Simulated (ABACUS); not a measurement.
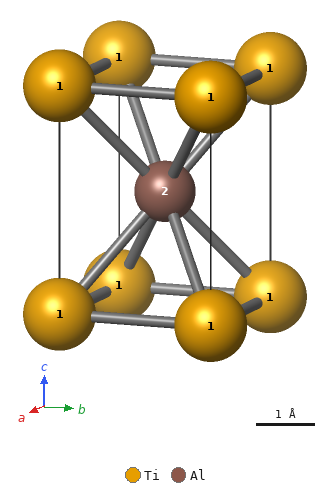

The structure as given in the input (ball-and-stick view of the cell of the calculation, seen slightly off an axis; atoms are numbered from 1 in the order of the input). Near neighbours in the crystal (not all of them lie inside the picture): Ti has 8 Al at 2.85 Å and 4 Ti at 2.84 Å; Al has 4 Al at 2.84 Å and 8 Ti at 2.85 Å.

## Run report: TiAl, single-point calculation at one volume of an equation of state (part 1 of 2)

System: TiAl (P4/mmm, 2 atoms in the cell).
Method: Kohn-Sham DFT of a periodic cell, PBE, PseudoDojo NC SR 0.4.1 PBE standard, no spin polarisation (ABACUS 3.10.1).

The structure derives from an entry of the Crystallography Open Database. It belongs to a series of runs on one base structure; here: volume scaled by 1.0.

The program's output:
```
ABACUS v3.10.1

               Atomic-orbital Based Ab-initio Computation at UStc

 ------------------------------------------------------------------------------------

 READING GENERAL INFORMATION
                           global_out_dir = OUT.TiAl/
                           global_in_card = INPUT
                               pseudo_dir = ./
                              orbital_dir = ./
                                    DSIZE = 4
                                    GSIZE = 1

 READING UNITCELL INFORMATION
                                    ntype = 2
                  lattice constant (Bohr) = 1.88973
              lattice constant (Angstrom) = 1

 READING ATOM TYPE 1
                               atom label = Ti
                      L=0, number of zeta = 2
                      L=1, number of zeta = 1
                      L=2, number of zeta = 1
             number of atom for this type = 1

 READING ATOM TYPE 2
                               atom label = Al
                      L=0, number of zeta = 1
                      L=1, number of zeta = 1
             number of atom for this type = 1

                        TOTAL ATOM NUMBER = 2
DIRECT COORDINATES
    atom                   x                   y                   z     mag                  vx                  vy                  vz
taud_Ti1            0.0000000000        0.0000000000        0.0000000000  0.0000        0.0000000000        0.0000000000        0.0000000000
taud_Al1            0.5000000000        0.5000000000        0.5000000000  0.0000        0.0000000000        0.0000000000        0.0000000000

                          Volume (Bohr^3) = 220.514
                             Volume (A^3) = 32.6768

 Lattice vectors: (Cartesian coordinate: in unit of a_0)
              +2.8373                  +0                  +0
                   +0             +2.8373                  +0
                   +0                  +0             +4.0591
 Reciprocal vectors: (Cartesian coordinate: in unit of 2 pi/a_0)
            +0.352448                  -0                  +0
                   -0           +0.352448                  -0
                   +0                  -0            +0.24636
 The esolver type has been set to : ksdft_lcao

                PAO radial cut off (Bohr) = 10

 Read in pseudopotential file is Ti.upf
                     pseudopotential type = NC
          exchange-correlation functional = PBE
                 nonlocal core correction = 1
                        valence electrons = 12
                                     lmax = 2
                           number of zeta = 4
                     number of projectors = 6
                           L of projector = 0
                           L of projector = 0
                           L of projector = 1
                           L of projector = 1
                           L of projector = 2
                           L of projector = 2
                PAO radial cut off (Bohr) = 10

 Read in pseudopotential file is Al.upf
                     pseudopotential type = NC
          exchange-correlation functional = PBE
                 nonlocal core correction = 1
                        valence electrons = 3
                                     lmax = 2
                           number of zeta = 2
                     number of projectors = 6
                           L of projector = 0
                           L of projector = 0
                           L of projector = 1
                           L of projector = 1
                           L of projector = 2
                           L of projector = 2
     initial pseudo atomic orbital number = 14

 SETUP THE ELECTRONS NUMBER
            electron number of element Ti = 12
      total electron number of element Ti = 12
            electron number of element Al = 3
      total electron number of element Al = 3
            AUTOSET number of electrons:  = 15
                           occupied bands = 8
                                   NLOCAL = 14
                                   NBANDS = 12
                                   NBANDS = 12
                                   NLOCAL = 14

%%%%%%%%%%%%%%%%%%%%%%%%%%%%%%%%%%%%%%%%%%%%%%%%%%%%%%%%%%%%%%%%%%%%%%%%%%%%%%%%%%%%%%%%%%%%%%%%%%%%%%%%%%
 Warning: the number of valence electrons in pseudopotential > 4 for Ti: [Ar] 3d2 4s2
 Pseudopotentials with additional electrons can yield (more) accurate outcomes, but may be less efficient.
 If you're confident that your chosen pseudopotential is appropriate, you can safely ignore this warning.
%%%%%%%%%%%%%%%%%%%%%%%%%%%%%%%%%%%%%%%%%%%%%%%%%%%%%%%%%%%%%%%%%%%%%%%%%%%%%%%%%%%%%%%%%%%%%%%%%%%%%%%%%%

 SETUP THE PLANE WAVE BASIS
 energy cutoff for charge/potential (unit:Ry) = 400
            fft grid for charge/potential = [ 36, 36, 50 ]
                        fft grid division = [ 4, 4, 5 ]
        big fft grid for charge/potential = [ 9, 9, 10 ]
                                     nbxx = 243
                                     nrxx = 19440

 SETUP PLANE WAVES FOR CHARGE/POTENTIAL
                    number of plane waves = 29773
                         number of sticks = 917

 PARALLEL PW FOR CHARGE/POTENTIAL
     PROC   COLUMNS(POT)             PW
        1            229           7443
        2            230           7444
        3            230           7444
        4            228           7442
 --------------- sum -------------------
        4            917          29773
                            number of |g| = 1725
                                  max |g| = 36.1814
                                  min |g| = 0.124219

----------- Double Check Mixing Parameters Begin ------------
mixing_type: broyden
mixing_beta: 0.7
mixing_gg0: 1
mixing_gg0_min: 0.1
mixing_ndim: 8
----------- Double Check Mixing Parameters End ------------

 LATTICE VECTORS: (CARTESIAN COORDINATE: IN UNIT OF A0)
              +2.8373                  +0                  +0
                   +0             +2.8373                  +0
                   +0                  +0             +4.0591
                       right hand lattice = 1
                                   NORM_A = 2.8373
                                   NORM_B = 2.8373
                                   NORM_C = 4.0591
                           ALPHA (DEGREE) = 90
                           BETA  (DEGREE) = 90
                           GAMMA (DEGREE) = 90

 The lattice vectors have been changed (STRU_SIMPLE.cif)

(for optimal symmetric configuration:)
                             BRAVAIS TYPE = 5
                     BRAVAIS LATTICE NAME = 05. Tetrogonal P (simple)
                                    ibrav = 5
                                    IBRAV = 5
                                  BRAVAIS = SIMPLE TETROGONAL CELL
                       LATTICE CONSTANT A = 2.8373
                                C/A RATIO = 1.43062
Original cell was already a primitive cell.
                        ROTATION MATRICES = 16
              PURE POINT GROUP OPERATIONS = 16
                   SPACE GROUP OPERATIONS = 16
                              POINT GROUP = D_4h
               POINT GROUP IN SPACE GROUP = D_4h

 SETUP K-POINTS
                                    nspin = 1
                   Input type of k points = Monkhorst-Pack(Gamma)
                                   nkstot = 567
                       right hand lattice = 1
(for reciprocal lattice: )
                             BRAVAIS TYPE = 5
                     BRAVAIS LATTICE NAME = 05. Tetrogonal P (simple)
                                    ibrav = 5
                       right hand lattice = 1
(for k-lattice: )
                             BRAVAIS TYPE = 5
                     BRAVAIS LATTICE NAME = 05. Tetrogonal P (simple)
                                    ibrav = 5
                       right hand lattice = 1
                        ROTATION MATRICES = 16
                               nkstot_ibz = 60
K-POINTS REDUCTION ACCORDING TO SYMMETRY
     IBZ    DIRECT_X    DIRECT_Y    DIRECT_Z  WEIGHT  ibz2bz
       1  0.00000000  0.00000000  0.00000000  0.0018       0
       2  0.11111111  0.00000000  0.00000000  0.0071       1
       3  0.22222222  0.00000000  0.00000000  0.0071       2
       4  0.33333333  0.00000000  0.00000000  0.0071       3
       5  0.44444444  0.00000000  0.00000000  0.0071       4
       6  0.11111111  0.11111111  0.00000000  0.0071      10
       7  0.22222222  0.11111111  0.00000000  0.0141      11
       8  0.33333333  0.11111111  0.00000000  0.0141      12
       9  0.44444444  0.11111111  0.00000000  0.0141      13
      10  0.22222222  0.22222222  0.00000000  0.0071      20
      11  0.33333333  0.22222222  0.00000000  0.0141      21
      12  0.44444444  0.22222222  0.00000000  0.0141      22
      13  0.33333333  0.33333333  0.00000000  0.0071      30
      14  0.44444444  0.33333333  0.00000000  0.0141      31
      15  0.44444444  0.44444444  0.00000000  0.0071      40
      16  0.00000000  0.00000000  0.14285714  0.0035      81
      17  0.11111111  0.00000000  0.14285714  0.0141      82
      18  0.22222222  0.00000000  0.14285714  0.0141      83
      19  0.33333333  0.00000000  0.14285714  0.0141      84
      20  0.44444444  0.00000000  0.14285714  0.0141      85
      21  0.11111111  0.11111111  0.14285714  0.0141      91
      22  0.22222222  0.11111111  0.14285714  0.0282      92
      23  0.33333333  0.11111111  0.14285714  0.0282      93
      24  0.44444444  0.11111111  0.14285714  0.0282      94
      25  0.22222222  0.22222222  0.14285714  0.0141     101
      26  0.33333333  0.22222222  0.14285714  0.0282     102
      27  0.44444444  0.22222222  0.14285714  0.0282     103
      28  0.33333333  0.33333333  0.14285714  0.0141     111
      29  0.44444444  0.33333333  0.14285714  0.0282     112
      30  0.44444444  0.44444444  0.14285714  0.0141     121
[... 30 further k points ...]

                               nkstot now = 60
[... K-POINTS DIRECT COORDINATES: 60 rows ...]

           k-point number in this process = 60
       minimum distributed K point number = 60
[... stars of the k points ...]

[... K-POINTS CARTESIAN COORDINATES: 60 rows ...]

[... K-POINTS DIRECT COORDINATES: 60 rows ...]

 SETUP PLANE WAVES FOR WAVE FUNCTIONS
     energy cutoff for wavefunc (unit:Ry) = 100
              fft grid for wave functions = [ 36, 36, 50 ]
                    number of plane waves = 4719
                         number of sticks = 277

 PARALLEL PW FOR WAVE FUNCTIONS
     PROC   COLUMNS(POT)             PW
        1             70           1180
        2             70           1180
        3             68           1180
        4             69           1179
 --------------- sum -------------------
        4            277           4719

 SET NONLOCAL PSEUDOPOTENTIAL PROJECTORS
 SET NONLOCAL PSEUDOPOTENTIAL PROJECTORS
 max number of nonlocal projetors among all species is 6

 -------------------------------------------
 SELF-CONSISTENT
 -------------------------------------------

 SETUP SEARCHING RADIUS FOR PROGRAM TO SEARCH ADJACENT ATOMS
                  longest orb rcut (Bohr) = 8
   longest nonlocal projector rcut (Bohr) = 1.78
                     search radius (Bohr) = 19.6
              searching radius is (Bohr)) = 19.6
         searching radius unit is (Bohr)) = 1.89
                         PeriodicBoundary = 1
                        Radius(unit:lat0) = 10.4
                                   glayer = [ 5, 5, 4 ]
                             glayer_minus = [ 4, 4, 3 ]

Find the coordinate range of the input atom(unit:lat0).
                                  min_tau = [ -11.3, -11.3, -12.2 ]
                                  max_tau = [ 12.8, 12.8, 14.2 ]
                                BoxNumber = [ 9, 9, 7 ]

 SETUP EXTENDED REAL SPACE GRID FOR GRID INTEGRATION
                          real space grid = [ 36, 36, 50 ]
                 big cell numbers in grid = [ 9, 9, 10 ]
             meshcell numbers in big cell = [ 4, 4, 5 ]
                        extended fft grid = [ 14, 14, 11 ]
                dimension of extened grid = [ 38, 38, 33 ]
                            UnitCellTotal = 125
              Atom number in sub-FFT-grid = 2
    Local orbitals number in sub-FFT-grid = 14
                                ParaV.nnr = 3633
                                 init_chg = atomic

 LCAO ALGORITHM --------------- ION=   1  ELEC=   1--------------------------------

 Density error is 0.0434520692587
----------------------------------------------------------
     Energy           Rydberg                 eV
----------------------------------------------------------
 E_KohnSham     -123.3175696175      -1677.8216103098
 E_Harris       -122.8506626666      -1671.4690153422
 E_Fermi        0.8380646898         11.4024550735
----------------------------------------------------------

 LCAO ALGORITHM --------------- ION=   1  ELEC=   2--------------------------------

 Density error is 0.0171207589954
----------------------------------------------------------
     Energy           Rydberg                 eV
----------------------------------------------------------
 E_KohnSham     -123.3175648635      -1677.8215456288
 E_Harris       -123.9059146153      -1685.8264546693
 E_Fermi        0.8550762607         11.6339093701
----------------------------------------------------------

 LCAO ALGORITHM --------------- ION=   1  ELEC=   3--------------------------------

 Density error is 0.0136206378403
----------------------------------------------------------
     Energy           Rydberg                 eV
```

Hardware: the PBE equation of state behind this (2 atoms in its input), on 4 MPI ranks of Intel Xeon Platinum 8259CL (Skylake/Cascade Lake). The command was `OMP_NUM_THREADS=1 mpirun -np 4 abacus > log`.
